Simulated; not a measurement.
# CH₃+ (singlet): correlated methods under varied settings at scale of all distances = 1.315

What do other methods and options give for CH₃+ (singlet) at this geometry, and how long do they take?

Method: the settings change from run to run; program: unnamed code, Gaussian basis.

13 further runs of the same task are left out: 1 for a mislabelled method, 9 that didn't finish, 3 set aside as unsound or not needed.

### 1 The system

The geometry derives from a PBE0/def2-TZVP stationary point (not a proven minimum). All distances are scaled together.

4 atoms, charge 1, spin multiplicity 1.

Atoms are counted from 1 here; the program's logs count them from 0.

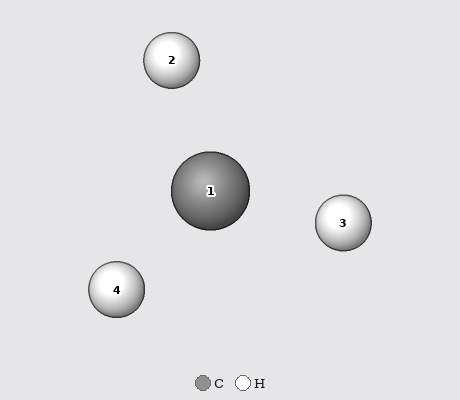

The structure; carbon grey, hydrogen white; atoms are numbered from 1 in the order of the file.

### 2 MP2 on UHF/cc-pVDZ

in.yaml

```yaml
crystal:
  periodic: [false, false, false]
  atoms:
    - {symbol: C, position_ang: [0.000000, 0.000000, 0.000000]}
    - {symbol: H, position_ang: [1.437495, 0.018275, -0.000307]}
    - {symbol: H, position_ang: [-0.734575, 1.235764, -0.003685]}
    - {symbol: H, position_ang: [-0.702920, -1.254039, 0.003992]}
basis:
  gaussian: {orbitals: cc-pVDZ}
total_charge: 1
magnetization: {spin_polarized: true, initial_magnetization: 0}
correlation: {method: mp2, electrons: outside_noble_gas}
```

Started as:

```sh
$ dft run in.yaml --threads 1 --pin off --events-out ev --progress --plain --max-ram 2393MiB
```

What it wrote:

```text
Functional definition: HF
  name "HF"
  cite "Fock, Z. Phys. 61, 126 (1930) doi:10.1007/BF01340294"
  parent pbe
  exchange = exact_x
  correlation = 0
265 factors; integrals over basis functions are off by at most 1.2e-3 eV
mean field evaluation 1: about -1063.4464 eV, gradient 7.0e0 eV
mean field evaluation 2: about -1063.4459 eV, gradient 7.0e0 eV
mean field evaluation 4: about -1063.7961 eV, gradient 6.2e-1 eV
mean field evaluation 8: about -1063.7993 eV, gradient 4.9e-7 eV
mean field -1063.79929839 eV, -39.0939031469 hartree, gradient 1.2e-6 eV, S^2 0.000000; 0 other end points of the search recorded, 0 dependent functions left out
1 core orbitals not correlated: weight in the atoms' cores, before any rotation towards them, 1.000 or more for the frozen orbitals, at most 0.000 for the correlated occupied ones
reference -1063.79929839 eV, -39.0939031469 hartree; 3, 3 occupied and 25, 25 virtual orbitals, 265 factors
second order -3.34582444 eV of doubles, -0.00000000 eV of singles
Total energy: -1067.14512283 eV, -39.2168599270 hartree
```

Run time: 0.12 s. Hardware: 1 thread of Arm Neoverse V1, shared host.

From the report: ⟨S²⟩ of the determinant 0.000 (pure singlet: 0.00).

### 3 MP2 on RHF/cc-pVDZ

in.yaml, as its differences from that of step 2:

```diff
@@ -10,3 +10,5 @@
 total_charge: 1
-magnetization: {spin_polarized: true, initial_magnetization: 0}
+magnetization: {spin_polarized: false}
 correlation: {method: mp2, electrons: outside_noble_gas}
+scf: {lower_state_search: full}
+output: {forces: true}
```

Same command.

What it wrote, cut to the lines that bear on the results:

```text
Functional definition: HF
  name "HF"
  cite "Fock, Z. Phys. 61, 126 (1930) doi:10.1007/BF01340294"
  parent pbe
[...]
265 factors; integrals over basis functions are off by at most 1.2e-3 eV
[...]
mean field -1063.79929839 eV, -39.0939031469 hartree, gradient 1.8e-6 eV, S^2 0.000000; 0 other end points of the search recorded, 0 dependent functions left out
1 core orbitals not correlated: weight in the atoms' cores, before any rotation towards them, 1.000 or more for the frozen orbitals, at most 0.000 for the correlated occupied ones
reference -1063.79929839 eV, -39.0939031469 hartree; 3, 3 occupied and 25, 25 virtual orbitals, 265 factors
second order -3.34582444 eV of doubles, -0.00000000 eV of singles
[...]
Total energy: -1067.14512283 eV, -39.2168599270 hartree
Atom 0 at     0.000000     0.000000     0.000000 Å, force     0.000001     0.000000    -0.000000 eV/Å
Atom 1 at     1.437495     0.018275    -0.000307 Å, force    -4.935294    -0.062743     0.001054 eV/Å
Atom 2 at    -0.734575     1.235764    -0.003685 Å, force     2.521987    -4.242699     0.012652 eV/Å
Atom 3 at    -0.702920    -1.254039     0.003992 Å, force     2.413307     4.305442    -0.013706 eV/Å
Dipole moment:    -0.000000    -0.000000     0.000000 e Å
```

It took 0.15 s on 1 thread of Arm Neoverse V1, shared host.

### 4 MRCISD+Q(2,6)/cc-pVDZ

in.yaml, as its differences from that of step 3:

```diff
@@ -10,5 +10,2 @@
 total_charge: 1
-magnetization: {spin_polarized: false}
-correlation: {method: mp2, electrons: outside_noble_gas}
-scf: {lower_state_search: full}
-output: {forces: true}
+correlation: {method: fic_mrcisd_q, electrons: outside_noble_gas, active_space: {window: {electrons: 2, orbitals: 6}}}
```

Launched as before.

What it wrote, cut to the lines that bear on the results:

```text
Functional definition: HF
  name "HF"
  cite "Fock, Z. Phys. 61, 126 (1930) doi:10.1007/BF01340294"
  parent pbe
[...]
265 factors; integrals over basis functions are off by at most 1.2e-3 eV
[...]
mean field -1063.79929839 eV, -39.0939031469 hartree, gradient 1.8e-6 eV, S^2 0.000000; 0 other end points of the search recorded, 0 dependent functions left out
reference -1063.79929839 eV, -39.0939031469 hartree; 4, 4 occupied and 25, 25 virtual orbitals, 265 factors
state -1064.81069472 eV, -39.1310712764 hartree
contracted CI cycle   1: correlation 0.00000000 eV, 0.0000000000 hartree, residual 1.34e1 eV
contracted CI cycle   2: correlation -2.80036552 eV, -0.1029115346 hartree, residual 3.49e0 eV
contracted CI cycle   3: correlation -3.03559929 eV, -0.1115562165 hartree, residual 1.41e0 eV
contracted CI cycle   4: correlation -3.06946090 eV, -0.1128006075 hartree, residual 5.20e-1 eV
contracted CI cycle   5: correlation -3.07363955 eV, -0.1129541701 hartree, residual 1.95e-1 eV
contracted CI cycle   6: correlation -3.07424828 eV, -0.1129765406 hartree, residual 7.63e-2 eV
contracted CI cycle   7: correlation -3.07435051 eV, -0.1129802974 hartree, residual 3.40e-2 eV
contracted CI cycle   8: correlation -3.07437128 eV, -0.1129810607 hartree, residual 1.51e-2 eV
contracted CI cycle   9: correlation -3.07437519 eV, -0.1129812043 hartree, residual 6.24e-3 eV
contracted CI cycle  10: correlation -3.07437584 eV, -0.1129812283 hartree, residual 2.81e-3 eV
contracted CI cycle  11: correlation -3.07437600 eV, -0.1129812342 hartree, residual 1.62e-3 eV
contracted CI cycle  12: correlation -3.07437606 eV, -0.1129812362 hartree, residual 8.47e-4 eV
state -1064.81069472 eV, -39.1310712764 hartree; corrected -1068.08647237 eV, -39.2514538847 hartree
Total energy: -1068.08647237 eV, -39.2514538847 hartree
```

It took 1.2 s on 1 thread of Arm Neoverse V1, shared host.

From the report: 18 determinants; active occupations 1.95, 0.04, 0.01, 0.00, 0.00, 0.00.

### 5 CCSDT on RHF/cc-pVDZ

in.yaml, as its differences from that of step 4:

```diff
@@ -10,2 +10,5 @@
 total_charge: 1
-correlation: {method: fic_mrcisd_q, electrons: outside_noble_gas, active_space: {window: {electrons: 2, orbitals: 6}}}
+magnetization: {spin_polarized: false}
+correlation: {method: ccsdt, electrons: outside_noble_gas}
+accuracy: high
+output: {forces: true}
```

Launched as before.

What it wrote, cut to the lines that bear on the results:

```text
Functional definition: HF
  name "HF"
  cite "Fock, Z. Phys. 61, 126 (1930) doi:10.1007/BF01340294"
  parent pbe
[...]
592 factors; integrals over basis functions are off by at most 2.7e-9 eV
[...]
mean field -1063.79929201 eV, -39.0939029124 hartree, gradient 4.7e-9 eV, S^2 0.000000; 0 other end points of the search recorded, 0 dependent functions left out
1 core orbitals not correlated: weight in the atoms' cores, before any rotation towards them, 1.000 or more for the frozen orbitals, at most 0.000 for the correlated occupied ones
reference -1063.79929201 eV, -39.0939029124 hartree; 3, 3 occupied and 25, 25 virtual orbitals, 592 factors
second order -3.34585877 eV of doubles, -0.00000000 eV of singles
cycle   1  -3.88262023 eV  change   -5.4e-1 eV  update   6.1e-2
[...]
cycle  20  -4.25865942 eV  change  -2.5e-10 eV  update  3.3e-10
[...]
Total energy: -1068.05795143 eV, -39.2504057595 hartree
Atom 0 at     0.000000     0.000000     0.000000 Å, force     0.000001     0.000000    -0.000000 eV/Å
Atom 1 at     1.437495     0.018275    -0.000307 Å, force    -4.680604    -0.059505     0.001000 eV/Å
Atom 2 at    -0.734575     1.235764    -0.003685 Å, force     2.391837    -4.023751     0.011999 eV/Å
Atom 3 at    -0.702920    -1.254039     0.003992 Å, force     2.288767     4.083257    -0.012998 eV/Å
Dipole moment:    -0.000000    -0.000000     0.000000 e Å
```

It took 3.3 s on 1 thread of Arm Neoverse V1, shared host.

From the report: correlation -4.2587 eV; T1 0.010; largest double amplitude 0.08.

### 6 MRCISD+Q(6,7)/def2-mTZVP

in.yaml, as its differences from that of step 5:

```diff
@@ -8,7 +8,6 @@
 basis:
-  gaussian: {orbitals: cc-pVDZ}
+  gaussian: {orbitals: def2-mTZVP}
 total_charge: 1
-magnetization: {spin_polarized: false}
-correlation: {method: ccsdt, electrons: outside_noble_gas}
+correlation: {method: fic_mrcisd_q, electrons: outside_noble_gas, active_space: {window: {electrons: 6, orbitals: 7}, states: [{multiplicity: 1, weights: [0.5, 1, 1, 1]}, {multiplicity: 3, weights: [1]}], root: 1}}
 accuracy: high
-output: {forces: true}
+scf: {lower_state_search: light}
```

Same command.

What it wrote:

```text
Functional definition: HF
  name "HF"
  cite "Fock, Z. Phys. 61, 126 (1930) doi:10.1007/BF01340294"
  parent pbe
  exchange = exact_x
  correlation = 0
558 factors; integrals over basis functions are off by at most 3.4e-9 eV
mean field evaluation 1: about -1063.2558 eV, gradient 1.2e1 eV
mean field evaluation 2: about -1063.2545 eV, gradient 1.2e1 eV
mean field evaluation 4: about -1063.7100 eV, gradient 9.6e-1 eV
mean field evaluation 8: about -1063.7140 eV, gradient 5.1e-5 eV
mean field -1063.71403046 eV, -39.0907696081 hartree, gradient 5.6e-8 eV, S^2 0.000000; 0 other end points of the search recorded, 0 dependent functions left out
reference -1063.71403046 eV, -39.0907696081 hartree; 4, 4 occupied and 24, 24 virtual orbitals, 558 factors
state -1066.21087008 eV, -39.1825267718 hartree
state -1062.06452731 eV, -39.0301514855 hartree
state -1061.99633283 eV, -39.0276453846 hartree
state -1056.01026605 eV, -38.8076614878 hartree
contracted CI cycle   1: correlation 0.00000000 eV, 0.0000000000 hartree, residual 1.13e1 eV
contracted CI cycle   2: correlation -1.45266618 eV, -0.0533844975 hartree, residual 2.12e0 eV
contracted CI cycle   3: correlation -1.49702695 eV, -0.0550147257 hartree, residual 4.07e-1 eV
contracted CI cycle   4: correlation -1.49866598 eV, -0.0550749590 hartree, residual 9.06e-2 eV
contracted CI cycle   5: correlation -1.49875737 eV, -0.0550783175 hartree, residual 2.23e-2 eV
contracted CI cycle   6: correlation -1.49876270 eV, -0.0550785135 hartree, residual 4.65e-3 eV
contracted CI cycle   7: correlation -1.49876292 eV, -0.0550785215 hartree, residual 8.85e-4 eV
contracted CI cycle   8: correlation -1.49876293 eV, -0.0550785218 hartree, residual 1.79e-4 eV
contracted CI cycle   9: correlation -1.49876293 eV, -0.0550785218 hartree, residual 3.28e-5 eV
contracted CI cycle  10: correlation -1.49876293 eV, -0.0550785218 hartree, residual 6.60e-6 eV
contracted CI cycle  11: correlation -1.49876293 eV, -0.0550785218 hartree, residual 1.28e-6 eV
state -1066.21087008 eV, -39.1825267718 hartree; corrected -1067.74116935 eV, -39.2387642326 hartree
contracted CI cycle   1: correlation 0.00000000 eV, 0.0000000000 hartree, residual 1.14e1 eV
contracted CI cycle   2: correlation -1.56706387 eV, -0.0575885351 hartree, residual 2.24e0 eV
contracted CI cycle   3: correlation -1.62247063 eV, -0.0596246960 hartree, residual 4.43e-1 eV
contracted CI cycle   4: correlation -1.62475357 eV, -0.0597085924 hartree, residual 1.04e-1 eV
contracted CI cycle   5: correlation -1.62488534 eV, -0.0597134348 hartree, residual 2.54e-2 eV
contracted CI cycle   6: correlation -1.62489230 eV, -0.0597136905 hartree, residual 4.96e-3 eV
contracted CI cycle   7: correlation -1.62489257 eV, -0.0597137005 hartree, residual 9.51e-4 eV
contracted CI cycle   8: correlation -1.62489258 eV, -0.0597137008 hartree, residual 1.88e-4 eV
contracted CI cycle   9: correlation -1.62489258 eV, -0.0597137008 hartree, residual 3.82e-5 eV
contracted CI cycle  10: correlation -1.62489258 eV, -0.0597137008 hartree, residual 7.86e-6 eV
state -1062.06452731 eV, -39.0301514855 hartree; corrected -1063.73199038 eV, -39.0914296232 hartree
contracted CI cycle   1: correlation 0.00000000 eV, 0.0000000000 hartree, residual 1.16e1 eV
contracted CI cycle   2: correlation -1.63586639 eV, -0.0601169810 hartree, residual 2.26e0 eV
contracted CI cycle   3: correlation -1.69211497 eV, -0.0621840783 hartree, residual 4.41e-1 eV
contracted CI cycle   4: correlation -1.69433572 eV, -0.0622656892 hartree, residual 1.01e-1 eV
contracted CI cycle   5: correlation -1.69446136 eV, -0.0622703064 hartree, residual 2.45e-2 eV
contracted CI cycle   6: correlation -1.69446805 eV, -0.0622705524 hartree, residual 5.05e-3 eV
contracted CI cycle   7: correlation -1.69446834 eV, -0.0622705630 hartree, residual 9.86e-4 eV
contracted CI cycle   8: correlation -1.69446835 eV, -0.0622705634 hartree, residual 1.97e-4 eV
contracted CI cycle   9: correlation -1.69446835 eV, -0.0622705634 hartree, residual 4.34e-5 eV
contracted CI cycle  10: correlation -1.69446835 eV, -0.0622705634 hartree, residual 9.76e-6 eV
contracted CI cycle  11: correlation -1.69446835 eV, -0.0622705634 hartree, residual 2.11e-6 eV
state -1061.99633283 eV, -39.0276453846 hartree; corrected -1063.73721345 eV, -39.0916215674 hartree
contracted CI cycle   1: correlation 0.00000000 eV, 0.0000000000 hartree, residual 1.20e1 eV
contracted CI cycle   2: correlation -2.04256866 eV, -0.0750630137 hartree, residual 2.69e0 eV
contracted CI cycle   3: correlation -2.13856136 eV, -0.0785906806 hartree, residual 6.53e-1 eV
contracted CI cycle   4: correlation -2.14536246 eV, -0.0788406161 hartree, residual 1.98e-1 eV
contracted CI cycle   5: correlation -2.14596858 eV, -0.0788628907 hartree, residual 5.53e-2 eV
contracted CI cycle   6: correlation -2.14601145 eV, -0.0788644663 hartree, residual 1.46e-2 eV
contracted CI cycle   7: correlation -2.14601488 eV, -0.0788645920 hartree, residual 4.11e-3 eV
contracted CI cycle   8: correlation -2.14601511 eV, -0.0788646008 hartree, residual 1.05e-3 eV
contracted CI cycle   9: correlation -2.14601513 eV, -0.0788646013 hartree, residual 2.50e-4 eV
contracted CI cycle  10: correlation -2.14601513 eV, -0.0788646013 hartree, residual 5.82e-5 eV
contracted CI cycle  11: correlation -2.14601513 eV, -0.0788646013 hartree, residual 1.47e-5 eV
contracted CI cycle  12: correlation -2.14601513 eV, -0.0788646013 hartree, residual 3.79e-6 eV
contracted CI cycle  13: correlation -2.14601513 eV, -0.0788646013 hartree, residual 9.50e-7 eV
state -1056.01026605 eV, -38.8076614878 hartree; corrected -1058.27741943 eV, -38.8909778380 hartree
state -1062.66375751 eV, -39.0521727890 hartree
contracted CI cycle   1: correlation 0.00000000 eV, 0.0000000000 hartree, residual 1.15e1 eV
contracted CI cycle   2: correlation -1.58864850 eV, -0.0583817554 hartree, residual 2.16e0 eV
contracted CI cycle   3: correlation -1.64059119 eV, -0.0602906143 hartree, residual 4.20e-1 eV
contracted CI cycle   4: correlation -1.64267718 eV, -0.0603672729 hartree, residual 9.86e-2 eV
contracted CI cycle   5: correlation -1.64279527 eV, -0.0603716125 hartree, residual 2.41e-2 eV
contracted CI cycle   6: correlation -1.64280171 eV, -0.0603718495 hartree, residual 4.55e-3 eV
contracted CI cycle   7: correlation -1.64280194 eV, -0.0603718579 hartree, residual 8.76e-4 eV
contracted CI cycle   8: correlation -1.64280195 eV, -0.0603718582 hartree, residual 1.74e-4 eV
contracted CI cycle   9: correlation -1.64280195 eV, -0.0603718582 hartree, residual 3.63e-5 eV
contracted CI cycle  10: correlation -1.64280195 eV, -0.0603718582 hartree, residual 7.35e-6 eV
contracted CI cycle  11: correlation -1.64280195 eV, -0.0603718582 hartree, residual 1.47e-6 eV
state -1062.66375751 eV, -39.0521727890 hartree; corrected -1064.34971426 eV, -39.1141305568 hartree
Total energy: -1063.73199038 eV, -39.0914296232 hartree
```

Wall time 7 s (1 thread of Arm Neoverse V1, shared host).

From the report: 625 determinants; active occupations (of the averaged states) 1.94, 1.50, 1.41, 0.84, 0.21, 0.05, 0.05.

(Part 1 of 2 ends here.)
